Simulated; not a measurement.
# PtTe₂: reflectivity from infrared to ultraviolet

Moncheite (PtTe₂) in the trigonal space group P3̄m1, a = 4.046 Å and c = 5.141 Å. The run used PBEsol, from independent transitions between the bands, on a mesh of 12 × 12 × 9 k-points with the bands interpolated in between. The carriers enter as a Drude term with a damping of 0.05 eV, which is set by hand. The field points along the optic axis.

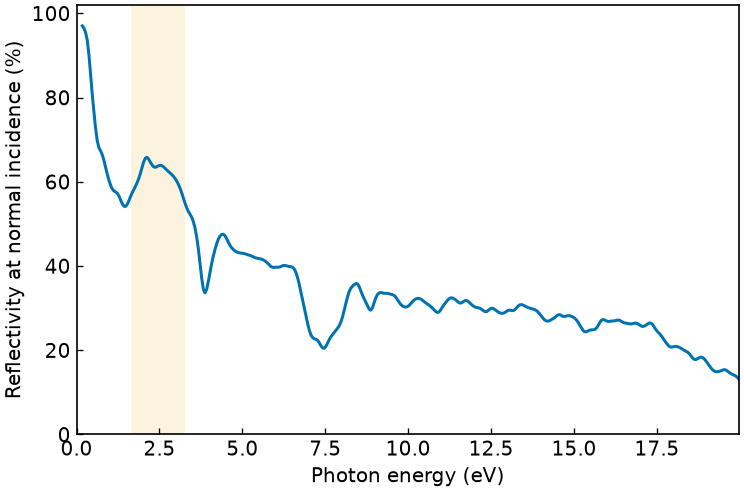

At 0.5 eV the metal reflects 79 % of the light. Within the visible range (shaded) the value runs between 55 and 66 %. Reflectivity falls under one half at 3.6 eV. The carriers alone would have a plasma energy of 4.4 eV; transitions between bands shape the curve as well.

Local fields are left out. Spin–orbit coupling, sizeable for Pt and Te, isn't included.

Unless a measurement is named, the values are calculated.

Cost of the run (SCF, optical response and bands, PBEsol, Te2Pt, 3 atoms, k-mesh 8×8×6, cutoff 420 eV, dense mesh 12×12×9): 6.4 min of wall time on 4 threads of Arm Neoverse N1, shared host.
